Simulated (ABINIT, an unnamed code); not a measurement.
## AlAs (F-43m): third-order response

Aim: Raman and infrared lines of AlAs (F-43m).

Program: ABINIT 10.8.3. Level of theory: DFT LDA, scalar-relativistic, plane waves, HGH norm-conserving pseudopotentials. Results are calculated unless marked as measured.

## Step 1: The starting structure

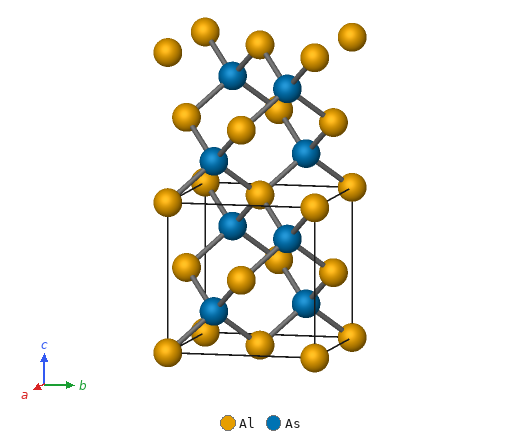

The cell as given, slightly off an axis (aluminium orange, arsenic blue). 1×1×2 cells are drawn. This picture shows the conventional cell, with its axes. Bonds to atoms that aren't drawn are left out. Some periodic images of atoms are drawn too.

As a file:

```cif
data_structure
_symmetry_space_group_name_H-M 'F-43m'
_symmetry_Int_Tables_number 216
_cell_length_a 5.6245
_cell_length_b 5.6245
_cell_length_c 5.6245
_cell_angle_alpha 90.000
_cell_angle_beta 90.000
_cell_angle_gamma 90.000
_cell_volume 177.93
loop_
_atom_site_label
_atom_site_type_symbol
_atom_site_symmetry_multiplicity
_atom_site_Wyckoff_symbol
_atom_site_fract_x
_atom_site_fract_y
_atom_site_fract_z
_atom_site_occupancy
Al1 Al 4 a 0.00000 0.00000 0.00000 1
As1 As 4 d 0.25000 0.25000 0.75000 1
```

## Step 2: Relaxation

The harmonic expansion starts where the forces on the atoms vanish, and stress shifts the frequencies, so cell and atoms are relaxed with tight thresholds.

The starting cell comes from a relaxation made beforehand in the unnamed code (LDA, PseudoDojo NC).

File relax.abi:

```
# relaxation
ionmov 2
optcell 2
ecutsm 0.5
dilatmx 1.08
ntime 40
tolmxf 2.0d-06
tolvrs 1.0d-14
prtwf 0
prtden 0
chksymtnons 0

# basis, mesh and filling
ecut 20.0
ixc 7
ngkpt 8 8 8
nshiftk 1
shiftk 0.0 0.0 0.0
istwfk *1
occopt 1
nband 4
nstep 100
diemac 9.0
prtebands 0
prtgsr 0

# cell and atoms
acell 7.515693105 7.515693105 7.515693105
rprim 
    0.0 0.7071067812 0.7071067812
    0.7071067812 0.0 0.7071067812
    0.7071067812 0.7071067812 0.0
ntypat 2
znucl 13 33
natom 2
typat 1 2
xred 
    0.0 0.0 0.0
    0.25 0.25 0.25
pp_dirpath "./pseudo"
pseudos "Al.hgh, As.hgh"
```

Started as:

```bash
$ OMP_NUM_THREADS=1 mpirun -n 2 abinit relax.abi > relax.log
```

Numbers of over 12 decimals in the logs are rounded to 6 here.

relax.abo, the main output file:

```text
[banners, grids, parts of the stress and lines that vanish by symmetry left out]
- input  file    -> relax.abi
- output file    -> relax.abo
- root for input  files -> relaxi
[...]
Symmetries : space group F-4 3 m (#216); Bravais cF (face-center cubic)
[...]
mpw =        1639          nfft =       46656          nkpt =          29
[...]
== DATASET  1 ==================================================================
[...]
cutoff_energies: {ecut:  20.0, pawecutdg:  -1.0, }
[...]
Exchange-correlation functional for the present dataset will be:
  LDA: Perdew-Wang 92 LSD fit to Ceperley-Alder data - ixc=7
[...]
ETOT  1  -8.505813    -8.506E+00 8.396E-03 3.011E+01
 ETOT  2  -8.512517    -6.703E-03 1.558E-05 1.069E+00
 ETOT  3  -8.512651    -1.345E-04 1.851E-06 8.988E-02
 ETOT  4  -8.512662    -1.090E-05 1.222E-07 1.931E-03
 ETOT  5  -8.512662    -1.549E-07 3.992E-09 1.371E-05
[...]
At SCF step   11       vres2   =  2.99E-17 < tolvrs=  1.00E-14 =>converged.
[...]
sigma(1 1)=  1.58934604E-05  sigma(3 2)=  0.00000000E+00
  sigma(2 2)=  1.58934604E-05  sigma(3 1)=  0.00000000E+00
  sigma(3 3)=  1.58934604E-05  sigma(2 1)=  0.00000000E+00
[...]
convergence: {deltae:  3.322E-13, res2:  2.994E-17, residm:  1.514E-17, diffor: null, }
etotal    :  -8.51266212E+00
[...]
ETOT  1  -8.512668    -8.513E+00 4.210E-09 3.415E-03
[...]
At SCF step    8       vres2   =  1.60E-15 < tolvrs=  1.00E-14 =>converged.
[...]
sigma(1 1)=  1.23627656E-05  sigma(3 2)=  0.00000000E+00
  sigma(2 2)=  1.23627656E-05  sigma(3 1)=  0.00000000E+00
  sigma(3 3)=  1.23627656E-05  sigma(2 1)=  0.00000000E+00
[...]
convergence: {deltae: -1.190E-13, res2:  1.603E-15, residm:  5.558E-19, diffor: null, }
etotal    :  -8.51266818E+00
[...]
ETOT  1  -8.512671    -8.513E+00 4.279E-08 4.108E-02
[...]
At SCF step    9       vres2   =  1.71E-16 < tolvrs=  1.00E-14 =>converged.
[...]
sigma(1 1)= -1.16796933E-07  sigma(3 2)=  0.00000000E+00
  sigma(2 2)= -1.16796933E-07  sigma(3 1)=  0.00000000E+00
  sigma(3 3)= -1.16796933E-07  sigma(2 1)=  0.00000000E+00
[...]
convergence: {deltae: -2.487E-13, res2:  1.712E-16, residm:  8.109E-20, diffor: null, }
etotal    :  -8.51267737E+00
[...]
ETOT  1  -8.512677    -8.513E+00 2.070E-12 3.569E-06
[...]
ETOT  6  -8.512677    -3.624E-13 4.271E-19 2.935E-14
 ETOT  7  -8.512677     2.771E-13 1.169E-20 2.753E-16
 At SCF step    7       vres2   =  2.75E-16 < tolvrs=  1.00E-14 =>converged.
[...]
sigma(1 1)=  1.74323258E-09  sigma(3 2)=  0.00000000E+00
  sigma(2 2)=  1.74323258E-09  sigma(3 1)=  0.00000000E+00
  sigma(3 3)=  1.74323258E-09  sigma(2 1)=  0.00000000E+00
[...]
convergence: {deltae:  2.771E-13, res2:  2.753E-16, residm:  1.169E-20, diffor: null, }
etotal    :  -8.51267738E+00
[...]
At Broyd/MD step   4, gradients are converged :
[...]
sigma(1 1)=  1.74323258E-09  sigma(3 2)=  0.00000000E+00
  sigma(2 2)=  1.74323258E-09  sigma(3 1)=  0.00000000E+00
  sigma(3 3)=  1.74323258E-09  sigma(2 1)=  0.00000000E+00
[...]
- sigma(1 1)=  5.12876732E-05  sigma(3 2)=  0.00000000E+00
- sigma(2 2)=  5.12876732E-05  sigma(3 1)=  0.00000000E+00
- sigma(3 3)=  5.12876732E-05  sigma(2 1)=  0.00000000E+00
[...]
fcart     -0.0000000000E+00 -0.0000000000E+00 -0.0000000000E+00
           strten      1.7432325805E-09  1.7432325805E-09  1.7432325805E-09
================================================================================

[key lines of the parts left out:]
pressure_GPa:  -5.1288E-05
Total energy (etotal) [Ha]= -8.51267737530956E+00
```

Run time: 8.6 s. Hardware: 2 MPI ranks of Intel Xeon 6975P-C (Granite Rapids), shared host; 17 s of CPU time.

The steps of the relaxation:

```csv
step,energy less that of the first step (eV),largest force (eV/Å),volume (Å³)
1,0.0000,0.0000,44.48
2,-0.0002,0.0000,44.42
3,-0.0004,0.0000,44.20
4,-0.0004,0.0000,44.20
```

```csv
"conventional cell, symmetrised",before,after,change
a (Å),5.625,5.613,-0.2 %
b (Å),5.625,5.613,-0.2 %
c (Å),5.625,5.613,-0.2 %
volume (Å³/atom),22.24,22.10,-0.6 %
```

The relaxed structure:

```cif
data_structure
_symmetry_space_group_name_H-M 'P 1'
_symmetry_Int_Tables_number 1
_cell_length_a 3.9687
_cell_length_b 3.9687
_cell_length_c 3.9687
_cell_angle_alpha 60.000
_cell_angle_beta 60.000
_cell_angle_gamma 60.000
_cell_volume 44.20
loop_
_atom_site_label
_atom_site_type_symbol
_atom_site_fract_x
_atom_site_fract_y
_atom_site_fract_z
_atom_site_occupancy
Al1 Al 0.00000 0.00000 0.00000 1
As2 As 0.25000 0.25000 0.25000 1
```

This step gave:

| Item | Value |
| --- | --- |
| volume per atom | 22.10 Å³ |
| pressure | -5.13e-5 GPa |

The volume changes by -0.6 % from the cell with which this run began.

## Step 3: Self-consistent run for the response

First-order wavefunctions inherit every error of the ground state, hence the very tight tolvrs. The mesh is shifted off Γ, since shifted meshes converge sums over the zone faster.

File gs.abi:

```
# ground state
tolvrs 1.0d-16
prtden 1
prtwf 1

# basis, mesh and filling
ecut 20.0
ixc 7
ngkpt 6 6 6
nshiftk 4
shiftk 
    0.5 0.5 0.5
    0.5 0.0 0.0
    0.0 0.5 0.0
    0.0 0.0 0.5
istwfk *1
occopt 1
nband 4
nstep 100
diemac 9.0
prtebands 0
prtgsr 0

# cell and atoms
acell 7.499758353 7.499758353 7.499758353
rprim 
    0.0 0.7071067812 0.7071067812
    0.7071067812 0.0 0.7071067812
    0.7071067812 0.7071067812 0.0
ntypat 2
znucl 13 33
natom 2
typat 1 2
xred 
    0.0 0.0 0.0
    0.25 0.25 0.25
pp_dirpath "./pseudo"
pseudos "Al.hgh, As.hgh"
```

Started as:

```bash
$ OMP_NUM_THREADS=1 mpirun -n 2 abinit gs.abi > gs.log
```

gs.abo, the main output file:

```text
[banners, grids, parts of the stress and lines that vanish by symmetry left out]
- input  file    -> gs.abi
- output file    -> gs.abo
- root for input  files -> gsi
[...]
Symmetries : space group F-4 3 m (#216); Bravais cF (face-center cubic)
[...]
mpw =        1291          nfft =       32768          nkpt =          28
[...]
== DATASET  1 ==================================================================
[...]
cutoff_energies: {ecut:  20.0, pawecutdg:  -1.0, }
[...]
Exchange-correlation functional for the present dataset will be:
  LDA: Perdew-Wang 92 LSD fit to Ceperley-Alder data - ixc=7
[...]
ETOT  1  -8.507370    -8.507E+00 6.529E-03 1.949E+01
 ETOT  2  -8.512711    -5.340E-03 5.679E-07 5.989E-01
 ETOT  3  -8.512789    -7.809E-05 5.512E-07 4.407E-02
 ETOT  4  -8.512796    -7.015E-06 7.970E-08 1.125E-03
 ETOT  5  -8.512796    -1.710E-07 1.280E-09 2.031E-05
[...]
ETOT 10  -8.512796     1.084E-13 2.833E-18 1.843E-14
 ETOT 11  -8.512796     3.553E-14 6.830E-20 3.161E-17
 At SCF step   11       vres2   =  3.16E-17 < tolvrs=  1.00E-16 =>converged.
[...]
sigma(1 1)=  9.93023929E-06  sigma(3 2)=  0.00000000E+00
  sigma(2 2)=  9.93023929E-06  sigma(3 1)=  0.00000000E+00
  sigma(3 3)=  9.93023929E-06  sigma(2 1)=  0.00000000E+00
[...]
convergence: {deltae:  3.553E-14, res2:  3.161E-17, residm:  6.830E-20, diffor: null, }
etotal    :  -8.51279599E+00
[...]
sigma(1 1)=  9.93023929E-06  sigma(3 2)=  0.00000000E+00
  sigma(2 2)=  9.93023929E-06  sigma(3 1)=  0.00000000E+00
  sigma(3 3)=  9.93023929E-06  sigma(2 1)=  0.00000000E+00
[...]
- sigma(1 1)=  2.92157727E-01  sigma(3 2)=  0.00000000E+00
- sigma(2 2)=  2.92157727E-01  sigma(3 1)=  0.00000000E+00
- sigma(3 3)=  2.92157727E-01  sigma(2 1)=  0.00000000E+00
[...]
fcart     -0.0000000000E+00 -0.0000000000E+00 -0.0000000000E+00
           strten      9.9302392944E-06  9.9302392944E-06  9.9302392944E-06
================================================================================

[key lines of the parts left out:]
pressure_GPa:  -2.9216E-01
```

Wall time 2.1 s (2 MPI ranks).

Read from the output:

```
pressure : -0.2922 GPa
```

The cell stands at -0.29 GPa: the relaxation ran with a smoothed cutoff and on another k mesh.

## Step 4: The gap at rest

Empty bands on the ground state's density check that the gap assumed so far is there in this cell.

File gap.abi:

```
# empty bands on the ground state's density
iscf -2
getden_filepath "gso_DEN"
tolwfr 1.0d-12
nbdbuf 2
prtwf 0

# basis, mesh and filling
ecut 20.0
ixc 7
ngkpt 8 8 8
nshiftk 1
shiftk 0.0 0.0 0.0
istwfk *1
occopt 1
nband 8
nstep 100
diemac 9.0
prtebands 0
prtgsr 0

# cell and atoms
acell 7.499758353 7.499758353 7.499758353
rprim 
    0.0 0.7071067812 0.7071067812
    0.7071067812 0.0 0.7071067812
    0.7071067812 0.7071067812 0.0
ntypat 2
znucl 13 33
natom 2
typat 1 2
xred 
    0.0 0.0 0.0
    0.25 0.25 0.25
pp_dirpath "./pseudo"
pseudos "Al.hgh, As.hgh"
```

Started as:

```bash
$ OMP_NUM_THREADS=1 mpirun -n 2 abinit gap.abi > gap.log
```

gap.abo, the main output file:

```text
[banners, grids, parts of the stress and lines that vanish by symmetry left out]
- input  file    -> gap.abi
- output file    -> gap.abo
- root for input  files -> gapi
[...]
Symmetries : space group F-4 3 m (#216); Bravais cF (face-center cubic)
[...]
mpw =        1288          nfft =       32768          nkpt =          29
[...]
== DATASET  1 ==================================================================
[...]
cutoff_energies: {ecut:  20.0, pawecutdg:  -1.0, }
[...]
Exchange-correlation functional for the present dataset will be:
  LDA: Perdew-Wang 92 LSD fit to Ceperley-Alder data - ixc=7
[...]
-outvars: echo values of variables after computation
            acell      7.4997583530E+00  7.4997583530E+00  7.4997583530E+00 Bohr
================================================================================
```

It took 2 s on 2 MPI ranks.

This step gave:

```
gap on the k-mesh : 1.329 eV
```

In this cell the gap on the mesh is 1.3 eV, indirect (smallest direct 2.1 eV), so fixed occupations hold.

## Step 5: Zone-centre response

The derivative of the wavefunctions by k comes first, since the response to a field is built on it; then the field and the displacements that symmetry doesn't supply are solved at q = 0. By the 2n+1 theorem the first-order wavefunctions also give third derivatives: Raman tensors and the non-linear susceptibility.

It reads the wavefunctions written in step 3.

File dfpt_gamma.abi:

```
ndtset 3

# common to the responses
getwfk_filepath "gso_WFK"
kptopt 2
nqpt 1
qpt 0.0 0.0 0.0
asr 0
chneut 0

# d/dk
rfelfd1 2
rfdir1 1 1 1
iscf1 -3
tolwfr1 1.0d-20

# displacements, field
rfphon2 1
rfatpol2 1 2
rfdir2 1 1 1
rfelfd2 3
getddk2 1
tolvrs2 1.0d-10
prepanl2 1
prtden2 1

# third order
optdriver3 5
getden_filepath3 "gso_DEN"
get1den3 2
get1wf3 2
getddk3 1
d3e_pert1_elfd3 1
d3e_pert1_phon3 1
d3e_pert1_atpol3 1 2
d3e_pert1_dir3 1 1 1
d3e_pert2_elfd3 1
d3e_pert2_dir3 1 1 1
d3e_pert3_elfd3 1
d3e_pert3_dir3 1 1 1
usepead3 1
tolvrs3 1.0d-10

# basis, mesh and filling
ecut 20.0
ixc 7
ngkpt 6 6 6
nshiftk 4
shiftk 
    0.5 0.5 0.5
    0.5 0.0 0.0
    0.0 0.5 0.0
    0.0 0.0 0.5
istwfk *1
occopt 1
nband 4
nstep 100
diemac 9.0
prtebands 0
prtgsr 0

# cell and atoms
acell 7.499758353 7.499758353 7.499758353
rprim 
    0.0 0.7071067812 0.7071067812
    0.7071067812 0.0 0.7071067812
    0.7071067812 0.7071067812 0.0
ntypat 2
znucl 13 33
natom 2
typat 1 2
xred 
    0.0 0.0 0.0
    0.25 0.25 0.25
pp_dirpath "./pseudo"
pseudos "Al.hgh, As.hgh"
```

Started as:

```bash
$ OMP_NUM_THREADS=1 mpirun -n 2 abinit dfpt_gamma.abi > dfpt_gamma.log
```

dfpt_gamma.abo, the main output file:

```text
[banners, grids, parts of the stress and lines that vanish by symmetry left out]
- input  file    -> dfpt_gamma.abi
- output file    -> dfpt_gamma.abo
- root for input  files -> dfpt_gammai
[...]
DATASET    1 : space group F-4 3 m (#216); Bravais cF (face-center cubic)
[...]
nfft =       32768          nkpt =         432
[...]
DATASET    2 : space group F-4 3 m (#216); Bravais cF (face-center cubic)
[...]
nfft =       32768          nkpt =         432
[...]
DATASET    3 : space group F-4 3 m (#216); Bravais cF (face-center cubic)
[...]
mpw =        1291          nfft =       32768          nkpt =         432
[...]
== DATASET  1 ==================================================================
[...]
cutoff_energies: {ecut:  20.0, pawecutdg:  -1.0, }
[...]
Exchange-correlation functional for the present dataset will be:
  LDA: Perdew-Wang 92 LSD fit to Ceperley-Alder data - ixc=7
[...]
- 33.00000   5.00000     10605                znucl, zion, pspdat
[...]
Perturbation : derivative vs k along direction   1
[...]
-ETOT  1  -8.610454     -8.610E+00 1.529E-01 0.000E+00
 ETOT  2  -8.629388     -1.893E-02 3.606E-03 0.000E+00
 ETOT  3  -8.629504     -1.165E-04 4.249E-05 0.000E+00
 ETOT  4  -8.629506     -1.155E-06 7.478E-07 0.000E+00
 ETOT  5  -8.629506     -1.582E-08 1.361E-08 0.000E+00
[...]
At SCF step   13   max residual=  9.99E-21 < tolwfr=  1.00E-20 =>converged.
[...]
Perturbation : derivative vs k along direction   2
[...]
-ETOT  1  -8.610454     -8.610E+00 1.529E-01 0.000E+00
[...]
At SCF step   13   max residual=  9.99E-21 < tolwfr=  1.00E-20 =>converged.
[...]
Perturbation : derivative vs k along direction   3
[...]
-ETOT  1  -8.610454     -8.610E+00 1.529E-01 0.000E+00
[...]
At SCF step   13   max residual=  9.99E-21 < tolwfr=  1.00E-20 =>converged.
[...]
1        1       3.6100897423   -0.0000000000
     1        2       1.8050448712   -0.0000000000
     1        3       1.8050448712    0.0000000000
     2        1       1.8050448712   -0.0000000000
     2        2       3.6100897423   -0.0000000000
     2        3       1.8050448712   -0.0000000000
     3        1       1.8050448712    0.0000000000
     3        2       1.8050448712   -0.0000000000
     3        3       3.6100897423    0.0000000000
[...]
== DATASET  2 ==================================================================
[...]
cutoff_energies: {ecut:  20.0, pawecutdg:  -1.0, }
[...]
Exchange-correlation functional for the present dataset will be:
  LDA: Perdew-Wang 92 LSD fit to Ceperley-Alder data - ixc=7
[...]
Perturbation : displacement of atom   1   along direction   1
[...]
-ETOT  1   6.907109     -2.623E+01 1.615E-01 3.944E+03
[...]
At SCF step    9       vres2   =  3.29E-12 < tolvrs=  1.00E-10 =>converged.
[...]
Perturbation : displacement of atom   2   along direction   1
[...]
-ETOT  1   33.674268174702     -1.492E+02 4.592E-01 6.021E+04
[...]
At SCF step    9       vres2   =  6.08E-11 < tolvrs=  1.00E-10 =>converged.
[...]
Perturbation : homogeneous electric field along direction   1
[...]
-ETOT  1  -198.12510009059     -1.981E+02 1.375E+01 2.297E+04
[...]
At SCF step   10       vres2   =  4.65E-12 < tolvrs=  1.00E-10 =>converged.
[...]
Perturbation : homogeneous electric field along direction   2
[...]
-ETOT  1  -198.12510009092     -1.981E+02 1.375E+01 2.297E+04
[...]
At SCF step   10       vres2   =  4.65E-12 < tolvrs=  1.00E-10 =>converged.
[...]
Perturbation : homogeneous electric field along direction   3
[...]
-ETOT  1  -198.12510009124     -1.981E+02 1.375E+01 2.297E+04
[...]
ETOT  9  -210.01406424050     -5.343E-12 1.450E-13 1.724E-10
 ETOT 10  -210.01406424050     -1.705E-13 3.586E-15 4.650E-12
 At SCF step   10       vres2   =  4.65E-12 < tolvrs=  1.00E-10 =>converged.
[...]
Dielectric tensor, in cartesian coordinates,
[...]
1    4   1    4         9.4037858207        -0.0000000000
   1    4   2    4        -0.0000000000        -0.0000000000
   1    4   3    4        -0.0000000000        -0.0000000000
   2    4   1    4        -0.0000000000        -0.0000000000
   2    4   2    4         9.4037858207        -0.0000000000
   2    4   3    4        -0.0000000000        -0.0000000000
   3    4   1    4        -0.0000000000        -0.0000000000
   3    4   2    4        -0.0000000000        -0.0000000000
   3    4   3    4         9.4037858207        -0.0000000000
  Effective charges, in cartesian coordinates,
[...]
1    1   1    4         2.1390211029         0.0000000000
   2    1   1    4        -0.0000000000         0.0000000000
   3    1   1    4         0.0000000000         0.0000000000
   1    2   1    4        -2.1433178269         0.0000000000
   2    2   1    4        -0.0000000000         0.0000000000
[...]
Effective charges, in cartesian coordinates,
[...]
2    4   1    2         0.0000000000         0.0000000000
   3    4   1    2         0.0000000000         0.0000000000
   1    4   2    2         0.0000000000         0.0000000000
   2    4   2    2        -2.1433178529         0.0000000000
   3    4   2    2         0.0000000000         0.0000000000
   1    4   3    2         0.0000000000         0.0000000000
   2    4   3    2        -0.0000000000         0.0000000000
   3    4   3    2        -2.1433178529         0.0000000000
  Phonon wavevector (reduced coordinates) :  0.00000  0.00000  0.00000
 Phonon energies in Hartree :
[...]
Phonon frequencies in cm-1    :
-  1.660206E+00  1.660206E+00  1.660206E+00  3.575117E+02  3.575117E+02
-  3.575117E+02
  Phonon at Gamma, with non-analyticity in the
[...]
Phonon energies in Hartree :
[...]
Phonon frequencies in cm-1    :
-  1.660206E+00  1.660206E+00  1.665343E+00  3.575117E+02  3.575117E+02
-  3.938884E+02
  Phonon at Gamma, with non-analyticity in the
[...]
Phonon energies in Hartree :
[...]
Phonon frequencies in cm-1    :
-  1.660206E+00  1.660206E+00  1.665343E+00  3.575117E+02  3.575117E+02
-  3.938884E+02
  Phonon at Gamma, with non-analyticity in the
[...]
Phonon energies in Hartree :
[...]
Phonon frequencies in cm-1    :
-  1.660206E+00  1.660206E+00  1.665343E+00  3.575117E+02  3.575117E+02
-  3.938884E+02
[...]
== DATASET  3 ==================================================================
[...]
cutoff_energies: {ecut:  20.0, pawecutdg:  -1.0, }
[...]
Exchange-correlation functional for the present dataset will be:
  LDA: Perdew-Wang 92 LSD fit to Ceperley-Alder data - ixc=7
[...]
j1 : displacement of atom   1 along direction   1
[...]
j1 : displacement of atom   2 along direction   1
[...]
j2 : displacement of atom   1 along direction   1
[...]
j2 : displacement of atom   2 along direction   1
[...]
j2 : displacement of atom   1 along direction   1
[...]
j2 : displacement of atom   2 along direction   1
[...]
1          1       -0.000000000        0.000000000        0.000000000
[...]
1          2        0.000000000       -0.000000000       -0.099074012
[...]
1          3       -0.000000000       -0.099074012       -0.000000000
[...]
2          1        0.000000001       -0.000000000       -0.000000000
[...]
2          2       -0.000000001        0.000000001        0.098698270
[...]
2          3        0.000000001        0.098698270        0.000000001
[...]
strten2     0.0000000000E+00  0.0000000000E+00  0.0000000000E+00
           strten3     0.0000000000E+00  0.0000000000E+00  0.0000000000E+00
================================================================================
```

Elapsed: 2.7 min, on 2 MPI ranks; 5.4 min of CPU time.

Read from the output:

```
miss of the charge sum rule                                       : 0.004297 e
largest acoustic frequency at the zone centre before the sum rule : 1.66 cm⁻¹
highest optical zone-centre mode (no LO-TO term)                  : 357.5 cm⁻¹
lowest optical zone-centre mode                                   : 357.5 cm⁻¹
mean high-frequency dielectric constant                           : 9.404
largest Born charge in size (third of the trace)                  : 2.143 e
```

Born charge (rows field, columns displacement), before the sum rule (e), principal values of the symmetric part by kind of site:

```
atom  atoms with these values    low  middle   high   mean
 Al1                        1   2.14    2.14   2.14   2.14
 As2                        1  -2.14   -2.14  -2.14  -2.14
```

In full for Al1:

```
2.14 0.00 0.00
0.00 2.14 0.00
0.00 0.00 2.14
```

High-frequency dielectric tensor:

```
9.40 0.00 0.00
0.00 9.40 0.00
0.00 0.00 9.40
```

The acoustic modes at Γ come out as far as 1.7 cm⁻¹ from zero, where they should vanish, a small numerical error; the Born charges miss their sum rule by 0.0043 e, which is good.

(Part 1 of 3 ends here.)

[Host names and launcher messages were left out of these logs when they were recorded.]

[Logs are printed without paths, hosts, clocks, repeated set-up lines and the standing remarks that a program may print on its own settings, such as how far it seeks lower states.]

[Hosts, paths, dates, database ids (printed as entryN), source tags and the programs' standing remarks are cut or masked in the printed files.]
